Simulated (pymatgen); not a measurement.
# PbMo₆S₈ seen with X-rays and with neutrons

PbMo₆S₈ (space group R3̄, No. 148), a = 9.198 Å and c = 11.442 Å. The two patterns below are simulations from the same structure, for Cu Kα radiation (1.5418 Å) and neutrons of 1.1545 Å (without magnetic scattering). The axis Q = 4π sin θ/λ doesn’t depend on the wavelength, so lines of the same planes stand at the same place.

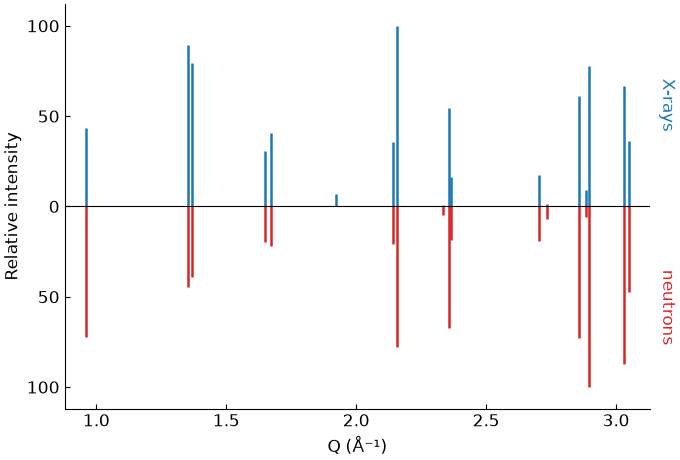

In the range that both cover, (31̄1) (d = 2.912 Å) is the strongest line with X-rays and (43̄1) (d = 2.169 Å) with neutrons. (101) goes from 44 % with X-rays to 72 % with neutrons. (012) goes from 89 % with X-rays to 44 % with neutrons. X-rays scatter from electrons, so Pb with 82 of them outweighs S with 16, and the atoms' scattering falls off towards high Q. Neutrons scatter from nuclei, without such a fall-off, and with scattering lengths that have nothing to do with the number of electrons: 9.4 fm for Pb, 6.7 fm for Mo and 2.8 fm for S. Both patterns are scaled to their strongest line in the range shown; lines under about 0.5 % are missing.

Wall times of the underlying runs (pymatgen, Mo6PbS8), all on 1 thread of Arm Neoverse V2, shared host:

| run | wall time |
| --- | --- |
| X-ray powder pattern | 1.3 s |
| neutron powder pattern | 1.2 s |
